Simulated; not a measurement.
# SnO2: muon and muonium states

Aim: the sites at which an implanted muon comes to rest in SnO2, and what a muon-spin experiment would see there. The muon is a hydrogen atom in the runs.

Method: DFT, PBE, plane-wave PAW, PAW set soft_2, spin-polarised where the cell is neutral, scalar-relativistic.

### 1. The structure

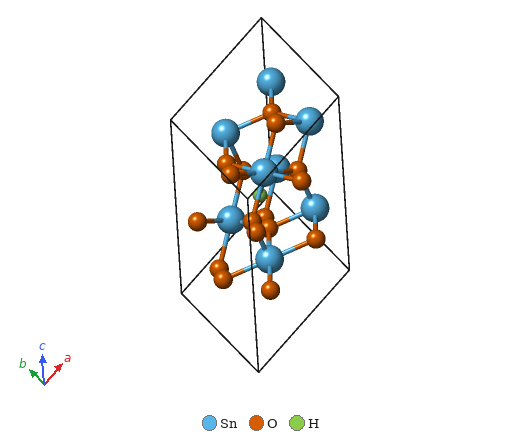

The cell as given, slightly off an axis (tin blue, oxygen orange, hydrogen green). Bonds to atoms that aren't drawn are left out.

The cell holds 25 atoms: 8 Sn, 16 O and 1 H. Its edges and angles: a = 6.373 Å, b = 7.420 Å, c = 7.420 Å, α = 79.4°, β = 64.6°, γ = 64.6°. It derives from SnO2 (Cassiterite). Nearest the centre at fractional (0.050, 0.145, 0.775): H25 at 0.00 Å, Sn6 at 1.79 Å, O12 at 1.82 Å, O22 at 1.86 Å, O15 at 1.87 Å, O11 at 1.93 Å, Sn4 at 2.58 Å, Sn3 at 2.66 Å. The cell carries charge +1.

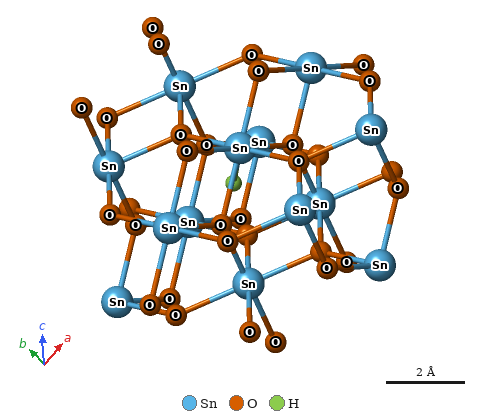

The atoms within 5 Å of the centre. Bonds to atoms that aren't drawn are left out.

### 2. Start at (0.050, 0.145, 0.775), cell charge +1

The muon is put into a void, 1.79 Å from the nearest atom. The cell has one electron fewer, as for a bare positive muon.

Contents of input.yaml:

```yaml
crystal:
  lattice:
    - [0.0, 0.0, -6.373]
    - [4.738, 4.738, -3.1865]
    - [4.738, -4.738, -3.1865]
  atoms:
    - { symbol: Sn, position: [0.0, 0.5, 0.0] }
    - { symbol: Sn, position: [0.5, 0.5, 0.0] }
    - { symbol: Sn, position: [0.0, 0.0, 0.5] }
    - { symbol: Sn, position: [0.5, 0.0, 0.5] }
    - { symbol: Sn, position: [0.5, 0.0, 0.0] }
    - { symbol: Sn, position: [0.0, 0.0, 0.0] }
    - { symbol: Sn, position: [0.5, 0.5, 0.5] }
    - { symbol: Sn, position: [0.0, 0.5, 0.5] }
    - { symbol: O, position: [0.84645, 0.5, 0.3071] }
    - { symbol: O, position: [0.34645, 0.5, 0.3071] }
    - { symbol: O, position: [0.84645, 0.0, 0.8071] }
    - { symbol: O, position: [0.34645, 0.0, 0.8071] }
    - { symbol: O, position: [0.15355, 0.6929, 0.0] }
    - { symbol: O, position: [0.65355, 0.6929, 0.0] }
    - { symbol: O, position: [0.15355, 0.1929, 0.5] }
    - { symbol: O, position: [0.65355, 0.1929, 0.5] }
    - { symbol: O, position: [0.15355, 0.5, 0.6929] }
    - { symbol: O, position: [0.65355, 0.5, 0.6929] }
    - { symbol: O, position: [0.15355, 0.0, 0.1929] }
    - { symbol: O, position: [0.65355, 0.0, 0.1929] }
    - { symbol: O, position: [0.34645, 0.3071, 0.0] }
    - { symbol: O, position: [0.84645, 0.3071, 0.0] }
    - { symbol: O, position: [0.34645, 0.8071, 0.5] }
    - { symbol: O, position: [0.84645, 0.8071, 0.5] }
    - { symbol: H, position: [0.05049, 0.1448, 0.77484] }
total_charge: 1
kpoints:
  mp_grid: { grid: [2, 2, 2] }
scf:
  lower_state_search: "off"
  occupations: { method: fermi_dirac, width: 0.02 }
hamiltonian:
  xc: pbe
output:
  efg: { contact_densities: true, quadrupole_moments_barn: { O: -0.02558 } }
  forces: true
# [... lines on directions and stored grids left out ...]
relax:
  f_tol: 0.03
  max_steps: 35
```

Started as:

```
$ dft run input.yaml --threads 2 --pin off --max-ram 5120MiB --backend cpu --events-out ev --progress --plain --runs-dir out
```

Numbers of over 12 decimals in the logs are rounded to 6 here.

Log:

```text
Sn: output.efg is read without spin–orbit coupling, which moves field gradients at and beside such atoms by some per cent and up to a factor of two; PAW files take it under magnetization.noncollinear and magnetization.spin_orbit
Engine: dft, aarch64-unknown-linux-gnu
Pseudopotentials: kind: paw
Pseudopotential: Sn, paw, valence charge 14, recommended cutoff 420 eV (normal), Sn.paw
Pseudopotential: O, paw, valence charge 6, recommended cutoff 420 eV (normal), O.paw
Pseudopotential: H, paw, valence charge 1, recommended cutoff 420 eV (normal), H.paw
Functional definition: PBE
  parameter kappa = 0.804
  parameter beta = 0.066725
  exchange = pbe_x(kappa = kappa, mu = beta*pi^2/3)
  correlation = pbe_c(beta = beta)
Crystal: 25 atoms, lattice volume = 286.130 Å³
Basis set: ecut = 420 eV, 5619 PW (Γ), exchange–correlation on 90×100×100 points (8 copies of the dense FFT grid, shifted against one another)
Bands: 129, of which v1, the nominal top of the filled ones, is band 104 counted from 1 (103 counted from 0)
Symmetry: 1 space group operations
Space group: P1 (ITA 1), of the structure as read, at distance tolerance 6.6e-5 Å
k-points: 8
Non-local potential: Sn, projectors of the file, l = 0: 2, l = 1: 2, l = 2: 2, l = 3: 2
Non-local potential: O, projectors of the file, l = 0: 2, l = 1: 2, l = 2: 1
Non-local potential: H, projectors of the file, l = 0: 2, l = 1: 1
PAW form: soft (Blöchl's): semilocal exchange-correlation on the pseudo side does not see the compensation charge
PAW one-centre angular grid: Sn, 590 points (default); XC on 64 Gauss nodes
PAW one-centre angular grid: O, 110 points (default); XC on 64 Gauss nodes
PAW one-centre angular grid: H, 110 points (default); XC on 64 Gauss nodes
Initial density: superposition of atomic densities (neutral atoms scaled as one to the charged cell's electrons: chi_scale 0, normalization atom), corrected by the library's trained network
Initial wavefunctions: pseudopotential atomic-orbital guess
Functional: x = pbe(κ = 0.804, μ = 0.219515), c = pbe(β = 0.066725)
SCF iter   1: F=—  HF=-57295.431432 eV  |F-HF|=—  |Δ(HF+E_count)|=         —  Δρ=1.56e-2  dr2=8.93e-1  ethr=1.77e-3  ⟨swp⟩=5.4  Hψ=3893  notcnv=0  defer=79
preconditioner: auto → Resta (q_TF=auto, 2.587 Å⁻¹)  ε∞=3.6  [insulator: Δε(μ)=1.007 eV  Ē_g=19.790 eV  σ=0.020 eV  W_gap=1.00  n_scr=86 (ndim 8)  ℏωp=31.7 eV  f_vac=0.023  D(μ)=0.00/eV (n_scr^D=0)  ε∞_Penn≈3.6]
SCF iter   2: F=—  HF=-57295.158121 eV  |F-HF|=—  |Δ(HF+E_count)|=   2.73e-1  Δρ=6.81e-3  dr2=1.50e-1  ethr=4.29e-4  ⟨swp⟩=3.9  Hψ=2121  notcnv=0  defer=131
SCF iter   3: F=—  HF=-57295.101759 eV  |F-HF|=—  |Δ(HF+E_count)|=   5.64e-2  Δρ=2.82e-3  dr2=2.74e-2  ethr=7.19e-5  ⟨swp⟩=3.4  Hψ=2024  notcnv=0  defer=131
[...]
--- Forces (eV/Å), atoms counted from 1 ---
  atom   1  Sn    -0.00464357     0.00516994    -0.00306589
  atom   2  Sn    -0.00496499     0.00520085     0.00307799
  atom   3  Sn     0.00574254     0.00083299    -0.00200228
  atom   4  Sn     0.00526384     0.00078380     0.00145294
  atom   5  Sn    -0.00608418    -0.00414221     0.00017205
  atom   6  Sn     0.00525550     0.00201625    -0.00012277
  atom   7  Sn     0.00698215     0.00433662    -0.00018808
  atom   8  Sn    -0.00737512     0.00358839    -0.00005952
[...]
atom  22  O      0.00067507    -0.00232555    -0.00002576
  atom  23  O     -0.00407629    -0.00186709     0.00043231
  atom  24  O     -0.00489117    -0.00534479     0.00005613
  atom  25  H      0.00520127    -0.00182421     0.00031378
  max |Σ_I F_I| component: 1.85e-5 eV/Å
--- PAW observables at the nuclei: V_zz in 10²¹ V/m², potentials from the cell's mean, atoms counted from 1 ---
[...]
atom  24  O  V_zz =    -9.779797   η = 0.1516   by run symmetry: allowed   C_q = +6.0490 MHz
            electrostatic potential = -627.123346 V   contact ρ = 2156.690648 e/Å³
  atom  25  H  V_zz =    +2.002610   η = 0.1336   by run symmetry: allowed
            electrostatic potential = -43.788821 V   contact ρ = 2.576464 e/Å³
--- Band table (eV; the first three rows and the last of 8) ---
  k-point 0: bands = [... 100 lower, 9.0125, 9.0305, 9.0848, 9.3743, 10.8201, 14.2549, 14.4668, 15.6090, ... 21 higher]
  k-point 1: bands = [... 100 lower, 8.8598, 8.9507, 8.9932, 9.1496, 12.8522, 12.9191, 14.6924, 14.8304, ... 21 higher]
  k-point 2: bands = [... 100 lower, 8.8513, 8.9375, 9.0216, 9.1993, 12.7359, 12.8530, 14.8577, 15.0000, ... 21 higher]
  k-point 7: bands = [... 100 lower, 8.9905, 9.0098, 9.0776, 9.1719, 13.7166, 13.7612, 14.6242, 14.7546, ... 21 higher]
--- Relaxed structure (9 steps of the walk, 9 accepted, 0 SCFs on fresh bases) ---
  F+E_penalty+E_count = -57298.45413713 eV   max|allowed force component| = 7.374e-3 eV/Å
  atoms:
    - { symbol: Sn, position: [0.00549186, 0.495223, -0.00592574] }
    - { symbol: Sn, position: [0.506029, 0.495227, -0.00592719] }
    - { symbol: Sn, position: [-0.00362209, -0.00789636, 0.509877] }
    - { symbol: Sn, position: [0.502462, -0.00789676, 0.509878] }
    - { symbol: Sn, position: [0.500205, -0.0040241, 0.00444036] }
    - { symbol: Sn, position: [-0.00410131, -0.010749, 0.019773] }
    - { symbol: Sn, position: [0.502986, 0.495398, 0.499452] }
    - { symbol: Sn, position: [0.00294068, 0.510178, 0.484763] }
    - { symbol: O, position: [0.864021, 0.466964, 0.301456] }
    - { symbol: O, position: [0.368373, 0.466981, 0.301457] }
    - { symbol: O, position: [0.859847, -0.027078, 0.814540] }
    - { symbol: O, position: [0.353531, -0.027098, 0.814537] }
    - { symbol: O, position: [0.142549, 0.687177, 0.028541] }
    - { symbol: O, position: [0.645127, 0.687540, 0.023035] }
    - { symbol: O, position: [0.117595, 0.201615, 0.564040] }
    - { symbol: O, position: [0.641507, 0.188941, 0.528858] }
[...]
- { symbol: O, position: [0.362227, 0.301981, -0.025623] }
    - { symbol: O, position: [0.877551, 0.293741, -0.048021] }
    - { symbol: O, position: [0.355722, 0.807271, 0.482114] }
    - { symbol: O, position: [0.861595, 0.806474, 0.471159] }
    - { symbol: H, position: [0.028167, 0.228844, 0.715681] }
[key lines of the parts left out:]
SCF converged after 4 iterations
Free energy (F): -57298.454137 eV
Fermi energy:    10.097194 eV
```

The job ended after 91 s (2 threads of Arm Neoverse V2, shared host; peak memory 0.84 GiB; 3 min of CPU time).

Relaxation path:

```csv
step,energy less that of the first step (eV),largest force component (eV/Å)
1,0.0000,4.8854
2,-1.2788,2.0969
3,-2.2847,2.4896
4,-3.0214,1.0157
5,-3.2467,0.5547
6,-3.3414,0.2849
7,-3.3574,0.1526
8,-3.3609,0.0070
9,-3.3609,0.0074
```

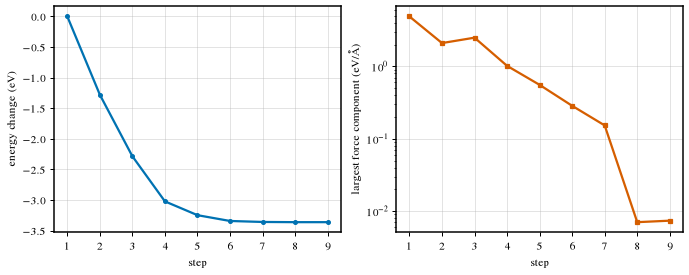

Energy and largest force along the relaxation.

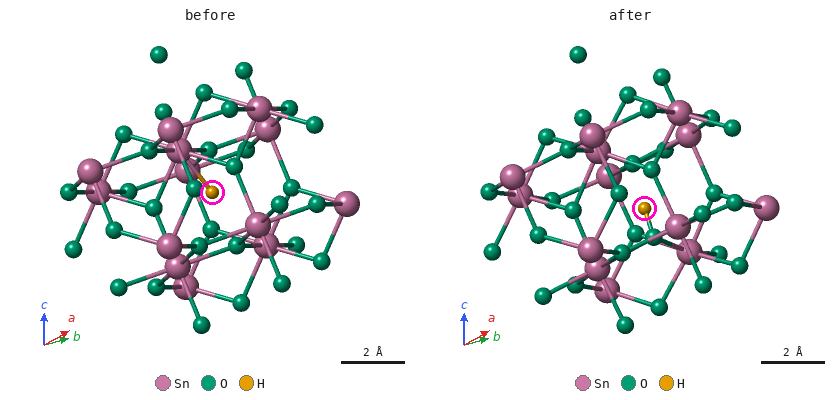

Before and after: the atoms that start within 5 Å of the centre. H25, which moves most, is ringed if it is among them. Bonds to atoms that aren't drawn are left out.

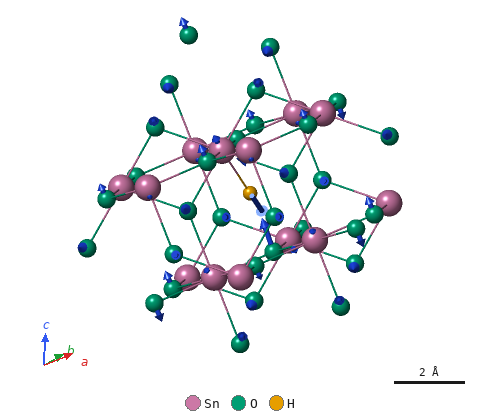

Displacements in the relaxation near the centre, exaggerated; the longest in the cell stands for 0.69 Å. Bonds to atoms that aren't drawn are left out.

The atoms that moved most (Å):

```csv
atom,dx,dy,dz,length
H25,0.118,0.678,0.063,0.692
O15,0.345,-0.262,-0.003,0.433
O22,-0.291,0.164,-0.003,0.334
O10,-0.183,-0.130,-0.017,0.225
O9,-0.183,-0.130,0.011,0.225
O16,0.118,-0.155,-0.003,0.195
O13,0.108,-0.162,-0.003,0.195
O19,0.181,0.061,-0.035,0.195
```

Final coordinates:

```
Sn O H
1.0
     0.00000    0.00000   -6.37300
     4.73800    4.73800   -3.18650
     4.73800   -4.73800   -3.18650
Sn O H
8 16 1
Direct
  0.00549 0.49522 0.99407
  0.50603 0.49523 0.99407
  0.99638 0.99210 0.50988
  0.50246 0.99210 0.50988
  0.50020 0.99598 0.00444
  0.99590 0.98925 0.01977
  0.50299 0.49540 0.49945
  0.00294 0.51018 0.48476
  0.86402 0.46696 0.30146
  0.36837 0.46698 0.30146
  0.85985 0.97292 0.81454
  0.35353 0.97290 0.81454
  0.14255 0.68718 0.02854
  0.64513 0.68754 0.02304
  0.11760 0.20161 0.56404
  0.64151 0.18894 0.52886
  0.14201 0.52238 0.68781
  0.64863 0.52237 0.68780
  0.13989 0.02561 0.20556
  0.62976 0.02562 0.20556
  0.36223 0.30198 0.97438
  0.87755 0.29374 0.95198
  0.35572 0.80727 0.48211
  0.86160 0.80647 0.47116
  0.02817 0.22884 0.71568
```

Nearest to the muon at the end: O 1.03 Å, O 1.64 Å, O 2.42 Å, O 2.42 Å, Sn 2.44 Å, O 2.52 Å. The second moment of the nuclear dipoles gives a zero-field width Δ of 0.037 μs⁻¹, carried by rare isotopes, so the decay isn't the Gaussian Kubo-Toyabe form.

### 3. Start at (0.050, 0.145, 0.775), neutral cell

The muon is put into a void, 1.79 Å from the nearest atom. The cell keeps the electron, as for muonium.

Edit input.yaml of step 2 so:

```diff
@@ -30,4 +30,5 @@
     - { symbol: O, position: [0.84645, 0.8071, 0.5] }
-    - { symbol: H, position: [0.05049, 0.1448, 0.77484] }
-total_charge: 1
+    - { symbol: H, position: [0.05049, 0.1448, 0.77484], spin: 0.8 }
+magnetization:
+  spin_polarized: true
 kpoints:
```

Log:

```text
[...]
Crystal: 25 atoms, lattice volume = 286.130 Å³
Basis set: ecut = 420 eV, 5619 PW (Γ), exchange–correlation on 90×100×100 points (8 copies of the dense FFT grid, shifted against one another)
Bands: 130, of which v1, the nominal top of the filled ones, is band 105 counted from 1 (104 counted from 0)
Symmetry: 1 space group operations
[...]
k-points: 8
[...]
Starting moments: Σ|m| = 0.8 μB on 1 of 25 sites
[...]
SCF iter   1: F=—  HF=-57288.132512 eV  |F-HF|=—  |Δ(HF+E_count)|=         —  Δρ=4.59e-2 (↑4.59e-2 ↓4.43e-2)  dr2=1.69e1  dr2_m=4.92e-2  M=0.750 μB ∫|m|=0.803 μB  β_m=0.30  ethr=3.10e-3  ⟨swp⟩=5.0  Hψ=7604  notcnv=0  defer=139
[...]
spin=Collinear: Resta preconditioning applied to the charge; magnetization (m = ρ↑ − ρ↓) channel mixes plain (no charge-response kernel on spin).
[...]
- { symbol: Sn, position: [0.501259, -0.00741958, 0.510838] }
    - { symbol: Sn, position: [0.499971, -0.00403442, 0.00490338] }
    - { symbol: Sn, position: [-0.00481492, -0.011388, 0.021835] }
    - { symbol: Sn, position: [0.503415, 0.495338, 0.498659] }
    - { symbol: Sn, position: [0.00435248, 0.510031, 0.482091] }
    - { symbol: O, position: [0.866586, 0.462461, 0.299623] }
    - { symbol: O, position: [0.372153, 0.462473, 0.299626] }
    - { symbol: O, position: [0.861531, -0.030830, 0.815684] }
    - { symbol: O, position: [0.354428, -0.030826, 0.815686] }
    - { symbol: O, position: [0.141283, 0.686281, 0.031984] }
    - { symbol: O, position: [0.643494, 0.687644, 0.026199] }
    - { symbol: O, position: [0.115066, 0.202716, 0.567986] }
    - { symbol: O, position: [0.638881, 0.189415, 0.533640] }
[...]
- { symbol: O, position: [0.365110, 0.301440, -0.030826] }
    - { symbol: O, position: [0.880369, 0.292746, -0.052652] }
    - { symbol: O, position: [0.357599, 0.806388, 0.479229] }
    - { symbol: O, position: [0.863852, 0.806995, 0.466126] }
    - { symbol: H, position: [0.023950, 0.232132, 0.720816] }
[key lines of the parts left out:]
SCF converged after 3 iterations
Magnetization: 0.0000 μB (104.5000 up, 104.5000 down)
Free energy (F): -57286.138615 eV
Fermi energy:    12.898867 eV
```

Run time: 5 min. Hardware: 2 threads; peak memory 1 GiB; 9.8 min of CPU time.

The steps of the relaxation:

```csv
step,energy less that of the first step (eV),largest force component (eV/Å)
1,0.0000,2.2698
2,-0.3704,0.7096
3,-0.4787,0.2656
4,-0.5208,0.2554
5,-0.9865,3.2012
6,-1.7838,4.0655
7,-2.1156,1.3511
8,-2.3189,0.6180
9,-2.3982,0.1055
10,-2.4006,0.1300
11,-2.4105,0.0125
12,-2.4105,0.0125
```

The atoms that moved most (Å):

```csv
atom,dx,dy,dz,length
H25,0.158,0.670,0.063,0.691
O15,0.369,-0.276,-0.003,0.460
O22,-0.317,0.181,-0.003,0.366
O10,-0.213,-0.142,-0.020,0.257
O9,-0.213,-0.142,0.015,0.257
O24,-0.161,0.160,-0.003,0.227
O16,0.143,-0.176,-0.003,0.227
O19,0.204,0.077,-0.039,0.222
```

Final coordinates:

```xyz
25
Lattice="0.0000 0.0000 -6.3730 4.7380 4.7380 -3.1865 4.7380 -4.7380 -3.1865" Properties=species:S:1:pos:R:3 pbc="T T T"
Sn    2.3118    2.3795   -1.5936
Sn    2.3118    2.3795   -4.7848
Sn    2.3853   -2.4555   -1.5796
Sn    2.3852   -2.4555   -4.7987
Sn    0.0041   -0.0423   -3.1891
Sn    0.0495   -0.1574   -0.0026
Sn    4.7096   -0.0157   -6.3756
Sn    4.7007    0.1324   -3.1891
O     3.6108    0.7715   -7.9511
O     3.6108    0.7716   -4.8002
O     3.7186   -4.0108   -7.9915
O     3.7187   -4.0108   -4.7597
O     3.4031    3.1001   -3.1891
O     3.3822    3.1339   -6.3757
O     3.6516   -1.7306   -3.1892
O     3.4258   -1.6309   -6.3756
O     5.7455   -0.7649   -4.7572
O     5.7455   -0.7650   -7.9940
O     1.1183   -0.8373   -1.6324
O     1.1183   -0.8373   -4.7458
O     1.2822    1.5743   -3.1892
O     1.1376    1.6365   -6.3757
O     6.0913    1.5501   -6.3756
O     6.0320    1.6150   -9.5621
H     4.5151   -2.3154   -3.1892
```

Nearest to the muon at the end: O 1.04 Å, O 1.57 Å, O 2.44 Å, O 2.44 Å, Sn 2.45 Å, O 2.53 Å. The cell's moment is 0.00 μB: the start moment was lost and the run ended unpolarised, so it gives no muonium coupling; whether a polarised solution lies lower at this site wasn't tested.

(Part 1 of 2 ends here.)

[Logs are printed without paths, hosts, clocks, repeated set-up lines and the standing remarks that a program may print on its own settings, such as how far it seeks lower states.]

[Hosts, paths, dates, database ids (printed as entryN), source tags and the programs' standing remarks are cut or masked in the printed files.]
